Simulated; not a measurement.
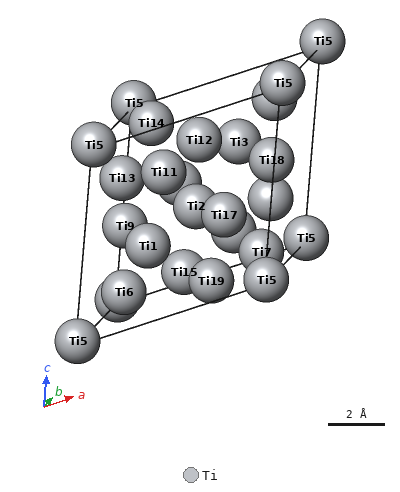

*The input geometry (spheres-only view of the cell of the calculation, seen slightly off an axis; atoms are numbered from 1 in the order of the input). An atom can appear more than once, as a periodic image.*

# Run report: Ti, single-point calculation

Ti (defect cell, 19 atoms in the cell), computed with DFT, PBE, plane waves, PAW, no spin polarisation.

The structure derives from a Materials Project entry. Figures and captions count atoms from 1; the log counts them from 0 in places.

**Input file**
```yaml
crystal:
  lattice:
    - [2.2897681504, -3.9659947741, 5.6643452958]
    - [2.2897681504, 3.9659947741, 5.6643452958]
    - [-4.5795363009, 0.0, 5.6643452958]
  atoms:
    - { symbol: Ti, position: [0.2840044179, 0.3266522226, 0.3543835018] }
    - { symbol: Ti, position: [0.4968999858, 0.4812820436, 0.4549364552] }
    - { symbol: Ti, position: [0.665776354, 0.6538418781, 0.6954177921] }
    - { symbol: Ti, position: [0.8071061247, 0.8301716833, 0.8339226915] }
    - { symbol: Ti, position: [1.0077258323, 0.0062264455, 0.0229209615] }
    - { symbol: Ti, position: [0.2162582218, 0.1144191039, 0.1837025775] }
    - { symbol: Ti, position: [0.8833583336, 0.4329700692, 0.1144778556] }
    - { symbol: Ti, position: [0.8833053874, 0.5671297861, 0.3567739388] }
    - { symbol: Ti, position: [0.063019175, 0.7673497067, 0.4315716327] }
    - { symbol: Ti, position: [0.320825759, 0.8555412493, 0.5490149389] }
    - { symbol: Ti, position: [0.3914350209, 0.0516222659, 0.7526916173] }
    - { symbol: Ti, position: [0.522523042, 0.2931586585, 0.8255505964] }
    - { symbol: Ti, position: [0.0957994313, 0.4169073575, 0.7379531614] }
    - { symbol: Ti, position: [0.1884748053, 0.6246749632, 0.9441241261] }
    - { symbol: Ti, position: [0.4132087119, 0.7279834921, 0.0947753932] }
    - { symbol: Ti, position: [0.6243992178, 0.929032362, 0.1980220577] }
    - { symbol: Ti, position: [0.7331434589, 0.0803925985, 0.4232105852] }
    - { symbol: Ti, position: [0.9496553477, 0.170679336, 0.6156231216] }
    - { symbol: Ti, position: [0.645418203, 0.3276250572, 0.0632592293] }
basis:
  ecutwfc: 420
  xc_grid: 2
kpoints:
  mp_grid: { grid: [4, 4, 4], shift: [0.5, 0.5, 0.5] }
hamiltonian:
  xc: pbe
scf:
  occupations: { method: gaussian, width: 0.05 }
output:
  forces: true
  eigenvalues: true
```

Launched with:
```bash
dft run input.yaml --threads 4 --pin off --max-ram 10240MiB --backend cpu --events-out ev --progress --plain --runs-dir out
```

**Log**
```
Engine: dft, x86_64-unknown-linux-gnu
Pseudopotentials: kind: paw
Pseudopotential: Ti, paw, valence charge 12, recommended cutoff 420 eV (normal), Ti.paw
Functional definition: PBE
  parameter kappa = 0.804
  parameter beta = 0.06672455060314922
  exchange = pbe_x(kappa = kappa, mu = beta*pi^2/3)
  correlation = pbe_c(beta = beta)
Crystal: 19 atoms, lattice volume = 308.635 Å³
Basis set: ecut = 420 eV, 6025 PW (Γ), exchange–correlation on 100×100×100 points (8 copies of the dense FFT grid, shifted against one another)
Bands: 137, of which v1, the nominal top of the filled ones, is band 114 counted from 1 (113 counted from 0)
Symmetry: 1 space group operations
Space group: P1 (ITA 1), of the structure as read, at distance tolerance 6.8e-5 Å
k-points: 32 of 64 (time reversal used)
Non-local potential: Ti, projectors of the file, l = 0: 3, l = 1: 2, l = 2: 3, l = 3: 1
PAW form: soft (Blöchl's): semilocal exchange-correlation on the pseudo side does not see the compensation charge
PAW one-centre angular grid: Ti, 590 points (default); XC on 64 Gauss nodes
Initial density: superposition of atomic densities (neutral atoms: chi_scale 0, normalization atom), corrected by the library's trained network
Initial wavefunctions: pseudopotential atomic-orbital guess
Functional: x = pbe(κ = 0.804, μ = 0.2195149727645171), c = pbe(β = 0.06672455060314922)
SCF iter   1: F=—  HF=-47491.107708 eV  |F-HF|=—  |Δ(HF+E_count)|=         —  Δρ=9.25e-3  dr2=5.47e-1  ethr=1.77e-3  ⟨swp⟩=7.3  Hψ=18632  notcnv=0
preconditioner: auto → Kerker (q_TF=auto, 2.594 Å⁻¹)  [metal: Δε(μ)=0.001 eV  Ē_g=2.514 eV  σ=0.050 eV  W_gap=0.01  n_scr=88 (ndim 8)  ℏωp=18.4 eV  f_vac=0.000  D(μ)=20.97/eV (n_scr^D=216)]
SCF iter   2: F=—  HF=-47491.076519 eV  |F-HF|=—  |Δ(HF+E_count)|=   3.12e-2  Δρ=4.44e-3  dr2=1.11e-1  ethr=2.40e-4  ⟨swp⟩=2.0  Hψ=5338  notcnv=0  defer=405
SCF iter   3: F=—  HF=-47491.068172 eV  |F-HF|=—  |Δ(HF+E_count)|=   8.35e-3  Δρ=9.40e-4  dr2=2.85e-3  ethr=4.87e-5  ⟨swp⟩=2.0  Hψ=4934  notcnv=0  defer=405
SCF iter   4: F=—  HF=-47491.067948 eV  |F-HF|=—  |Δ(HF+E_count)|=   2.25e-4  Δρ=2.59e-4  dr2=2.68e-4  ethr=1.25e-6  ⟨swp⟩=2.0  Hψ=5177  notcnv=0  defer=405
SCF iter   5: F=—  HF=-47491.067912 eV  |F-HF|=—  |Δ(HF+E_count)|=   3.54e-5  Δρ=7.25e-5  dr2=2.12e-5  ethr=1.18e-7  ⟨swp⟩=2.0  Hψ=5097  notcnv=0  defer=405
SCF iter   6: F=—  HF=-47491.067781 eV  |F-HF|=—  |Δ(HF+E_count)|=   1.32e-4  Δρ=2.13e-5  dr2=1.50e-6  ethr=9.30e-9  ⟨swp⟩=2.0  Hψ=5440  notcnv=0  defer=406
SCF iter   7: F=—  HF=-47491.067781 eV  |F-HF|=—  |Δ(HF+E_count)|=   9.11e-8  Δρ=5.55e-6  dr2=1.40e-7  ethr=6.58e-10  ⟨swp⟩=2.0  Hψ=5112  notcnv=0  defer=406
SCF iter   8: F=-47491.067781 eV  HF=-47491.067781 eV  |F-HF|=1.03e-8  |Δ(HF+E_count)|=   1.12e-8  Δρ=1.70e-6  dr2=1.35e-8  ethr=4.39e-11  ⟨swp⟩=9.1  Hψ=15162  notcnv=0
SCF 1 converged in 8 iterations: F = -47491.067781 eV  dr2 = 1.35e-8
  greatest PAW one-centre occupation: 0.999 electrons in one spin orbital (limit 2), on the Ti atom at site 4 (counted from 0), in its partial waves of l = 0
```

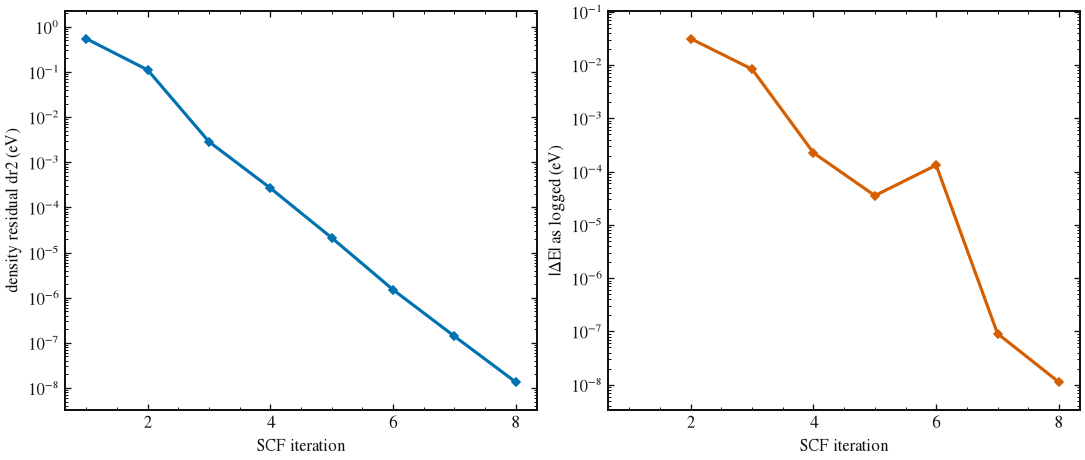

*Convergence of the self-consistent field: density residual dr2 and size of the energy change against the SCF iteration.*

The residual falls at every step.

```
SCF converged after 8 iterations
Free energy (F): -47491.067781 eV
Harris-Foulkes:  -47491.067781 eV  (|F-HF|=1.03e-8)
Internal energy: -47491.040882 eV  (E = F + TS)
E sigma→0 (E₀):  -47491.054332 eV
Entropy (-TS):   -0.026898 eV (-1.416 meV/atom)
Fermi energy:    14.233794 eV
--- Per-component energies (eV) ---
  E_band       = -2740.224827
  E_kinetic    = 5219.349898
  E_local      = -15044.640990  (includes V_loc(G=0)·N_el)
  E_nonlocal   = 165.211353
  E_hartree    = 6259.249227
  E_xc         = -1863.592546
  E_vxc        = -2332.860273  (∫ρ·V_xc dr)
  E_paw        = -19915.756949  (= ΣΔE_a)
  E_vpaw       = -3265.778948  (= ΣTr[D̂ρ^β])
  E_aug_tail   = 0.002316  (compensation charges beyond the density's cutoff)
  E_ewald      = -22310.863193
  E_smearing   = -0.026898  (= −TS)
  E_closure    = -0.000000  (closes the sum)
  Σ components = -47491.067781   (vs F -47491.067781, Δ=0.00e0)
--- Forces (eV/Å), atoms counted from 1 ---
  atom   1  Ti    -0.00440127    -0.00251580     0.00774007
  atom   2  Ti     0.01091119     0.00222373     0.00179505
  atom   3  Ti    -0.00878576    -0.00561726    -0.00256344
  atom   4  Ti     0.00507431     0.00899420    -0.00274324
  atom   5  Ti    -0.00328100     0.00643726    -0.00608831
  atom   6  Ti    -0.01075976     0.00308229     0.00563002
  atom   7  Ti     0.00764224     0.00076135     0.00692930
  atom   8  Ti     0.00075507    -0.00594593     0.00205925
  atom   9  Ti    -0.00409081    -0.00767755    -0.00498366
  atom  10  Ti     0.01386897     0.00460714    -0.00827483
  atom  11  Ti    -0.01355076    -0.00665723     0.00068724
  atom  12  Ti     0.00933255     0.00333315    -0.00357789
  atom  13  Ti    -0.00872363     0.00281209    -0.00246189
  atom  14  Ti    -0.00306166    -0.00088575     0.00083523
  atom  15  Ti    -0.00047188     0.00152146    -0.00972207
  atom  16  Ti     0.00718630    -0.00123953     0.00344404
  atom  17  Ti     0.00064541     0.00625093    -0.00306621
  atom  18  Ti     0.00742341     0.00541572     0.00833702
  atom  19  Ti    -0.00572260    -0.01490004     0.00603012
  max |Σ_I F_I| component: 9.70e-6 eV/Å
--- Band table (eV; the first three rows and the last of 32) ---
  k-point 0: bands = ["-42.3402", "-42.2814", "-42.2563", "-42.2374", "-42.2048", "-42.1815", "-42.1764", "-42.1670", "-42.1521", "-42.1383", "-42.1235", "-42.1041", "-42.0770", "-42.0483", "-42.0165", "-41.9909", "-41.9591", "-41.8084", "-41.6660", "-19.0985", "-18.9313", "-18.8881", "-18.8567", "-18.8341", "-18.8307", "-18.7969", "-18.7836", "-18.7592", "-18.7507", "-18.7421", "-18.7336", "-18.7209", "-18.7075", "-18.6907", "-18.6684", "-18.6600", "-18.6416", "-18.6334", "-18.6260", "-18.6039", "-18.5841", "-18.5270", "-18.5045", "-18.4883", "-18.4666", "-18.4480", "-18.4256", "-18.4187", "-18.4039", "-18.3792", "-18.3658", "-18.3481", "-18.3316", "-18.3127", "-18.2956", "-18.2797", "-18.2550", "-18.2281", "-18.2188", "-18.2057", "-18.1889", "-18.1627", "-18.1494", "-18.1330", "-18.1205", "-18.1060", "-18.0642", "-18.0480", "-18.0297", "-18.0157", "-18.0060", "-17.9853", "-17.8947", "-17.8681", "-17.7155", "-17.4746", "8.2920", "11.1778", "11.2281", "11.3567", "11.4989", "11.6253", "11.6492", "11.7542", "11.8046", "11.8860", "11.9811", "12.0344", "12.1445", "12.2430", "12.3157", "12.4843", "12.5571", "12.6354", "12.6866", "12.7807", "12.9551", "13.0301", "13.0646", "13.1311", "13.1932", "13.2750", "13.3000", "13.3685", "13.4848", "13.5290", "13.6272", "13.6575", "13.7556", "13.8086", "13.8630", "13.9535", "14.0276", "14.1174", "14.1856", "14.2859", "14.3593", "14.5031", "14.5994", "14.7012", "14.7704", "14.8187", "14.9038", "14.9711", "15.0116", "15.0865", "15.2121", "15.2585", "15.3132", "15.4778", "15.5508", "15.5733", "15.6375", "15.6717", "15.7295", "15.8270", "15.8797"]
  k-point 1: bands = ["-42.3281", "-42.2859", "-42.2567", "-42.2455", "-42.2061", "-42.1867", "-42.1742", "-42.1684", "-42.1498", "-42.1397", "-42.1233", "-42.1076", "-42.0714", "-42.0425", "-42.0213", "-41.9956", "-41.9512", "-41.8076", "-41.6674", "-19.1139", "-18.9665", "-18.9102", "-18.8690", "-18.8522", "-18.8388", "-18.8117", "-18.7950", "-18.7828", "-18.7668", "-18.7464", "-18.7166", "-18.7028", "-18.6842", "-18.6748", "-18.6515", "-18.6376", "-18.6272", "-18.6071", "-18.5788", "-18.5657", "-18.5547", "-18.5178", "-18.5022", "-18.4827", "-18.4756", "-18.4488", "-18.4174", "-18.4063", "-18.3988", "-18.3934", "-18.3610", "-18.3407", "-18.3235", "-18.3219", "-18.3006", "-18.2890", "-18.2610", "-18.2459", "-18.2311", "-18.2182", "-18.1939", "-18.1743", "-18.1637", "-18.1368", "-18.1267", "-18.1017", "-18.0624", "-18.0493", "-18.0345", "-18.0193", "-18.0158", "-17.9833", "-17.9012", "-17.8750", "-17.7039", "-17.4763", "8.6869", "10.1893", "11.1768", "11.3786", "11.4803", "11.5224", "11.5737", "11.7011", "11.7244", "11.8601", "12.0421", "12.1384", "12.2800", "12.3223", "12.4482", "12.5043", "12.5514", "12.6982", "12.7640", "12.8028", "12.8564", "12.9328", "13.0408", "13.1453", "13.1880", "13.3052", "13.3822", "13.4086", "13.4821", "13.5685", "13.6250", "13.7128", "13.7505", "13.7836", "13.8965", "13.9558", "14.1020", "14.1589", "14.2563", "14.3713", "14.4616", "14.5244", "14.6073", "14.6520", "14.7771", "14.8094", "14.9078", "14.9480", "15.0027", "15.1650", "15.1960", "15.2280", "15.3265", "15.3959", "15.4548", "15.5864", "15.6542", "15.7353", "15.7767", "15.8439", "15.9652"]
  k-point 2: bands = ["-42.3193", "-42.2927", "-42.2627", "-42.2412", "-42.2040", "-42.1936", "-42.1711", "-42.1668", "-42.1548", "-42.1411", "-42.1234", "-42.1064", "-42.0679", "-42.0394", "-42.0217", "-41.9946", "-41.9530", "-41.8078", "-41.6674", "-19.1206", "-18.9701", "-18.9086", "-18.8744", "-18.8579", "-18.8521", "-18.8266", "-18.8128", "-18.7902", "-18.7719", "-18.7545", "-18.7258", "-18.7049", "-18.6836", "-18.6756", "-18.6376", "-18.6155", "-18.6032", "-18.5893", "-18.5804", "-18.5421", "-18.5267", "-18.5170", "-18.4935", "-18.4726", "-18.4472", "-18.4346", "-18.4126", "-18.4037", "-18.3979", "-18.3808", "-18.3653", "-18.3562", "-18.3412", "-18.3264", "-18.3185", "-18.3029", "-18.2725", "-18.2526", "-18.2241", "-18.2098", "-18.1983", "-18.1868", "-18.1536", "-18.1401", "-18.1286", "-18.1027", "-18.0683", "-18.0611", "-18.0387", "-18.0269", "-18.0093", "-17.9768", "-17.9094", "-17.8762", "-17.7035", "-17.4744", "9.1433", "9.5596", "11.1003", "11.1502", "11.2217", "11.6080", "11.7252", "11.7959", "11.9449", "12.0186", "12.0911", "12.1691", "12.2245", "12.3183", "12.3985", "12.4878", "12.5370", "12.6631", "12.7028", "12.8018", "12.8716", "12.9315", "13.0086", "13.1734", "13.2607", "13.3138", "13.4024", "13.4365", "13.4944", "13.5414", "13.6188", "13.6809", "13.7479", "13.8049", "13.8804", "13.9752", "14.0486", "14.1758", "14.2708", "14.3091", "14.4403", "14.5659", "14.6106", "14.6790", "14.7922", "14.8757", "14.9088", "14.9593", "14.9922", "15.1496", "15.2118", "15.2805", "15.3370", "15.3664", "15.5633", "15.6041", "15.6264", "15.7493", "15.8005", "15.8530", "15.9778"]
  k-point 31: bands = ["-42.3198", "-42.2907", "-42.2717", "-42.2277", "-42.2120", "-42.1858", "-42.1759", "-42.1666", "-42.1542", "-42.1500", "-42.1166", "-42.1031", "-42.0704", "-42.0453", "-42.0139", "-41.9895", "-41.9619", "-41.8064", "-41.6676", "-19.1095", "-18.9381", "-18.9129", "-18.8777", "-18.8669", "-18.8521", "-18.8306", "-18.8257", "-18.7937", "-18.7828", "-18.7581", "-18.7355", "-18.7163", "-18.6817", "-18.6756", "-18.6443", "-18.6244", "-18.6153", "-18.5907", "-18.5527", "-18.5430", "-18.5257", "-18.4997", "-18.4791", "-18.4653", "-18.4456", "-18.4350", "-18.4174", "-18.4040", "-18.3900", "-18.3839", "-18.3695", "-18.3655", "-18.3472", "-18.3256", "-18.3211", "-18.2954", "-18.2786", "-18.2675", "-18.2290", "-18.1988", "-18.1896", "-18.1699", "-18.1573", "-18.1337", "-18.1120", "-18.1003", "-18.0898", "-18.0680", "-18.0491", "-18.0259", "-18.0098", "-17.9660", "-17.9124", "-17.8661", "-17.7139", "-17.4731", "9.1443", "9.5633", "11.1235", "11.1423", "11.2031", "11.6331", "11.7075", "11.8424", "11.9347", "12.0130", "12.1093", "12.1496", "12.1766", "12.2736", "12.3616", "12.4788", "12.6028", "12.6588", "12.7217", "12.7866", "12.8593", "12.9431", "13.0813", "13.1364", "13.2129", "13.2887", "13.3537", "13.4256", "13.4420", "13.5705", "13.6134", "13.7100", "13.8223", "13.8886", "13.9569", "14.0160", "14.1495", "14.2340", "14.3011", "14.3575", "14.4202", "14.4980", "14.5919", "14.6589", "14.7380", "14.8380", "14.8906", "14.9300", "15.0521", "15.1337", "15.1775", "15.2424", "15.3108", "15.3530", "15.4306", "15.5025", "15.6441", "15.6711", "15.7642", "15.8704", "15.9736"]
```

**Key numbers**

| quantity | value |
| --- | --- |
| outcome | converged |
| electrons treated | 228 |
| free energy | −47491.0678 eV |
| Fermi energy | 14.234 eV |
| gap on the k-point mesh | none (metallic) |
| largest force (length of the vector) | 0.017 eV/Å |
| hardware | 4 threads of Intel Xeon @ 2.70GHz, 189 GiB of memory available, shared host |
| wall time | 32 s (CPU time 2.1 min) |
| peak memory | 1.7 GiB |

Settings chosen away from the usual ones: scf.occupations.width set to 0.05 (from 0.1).
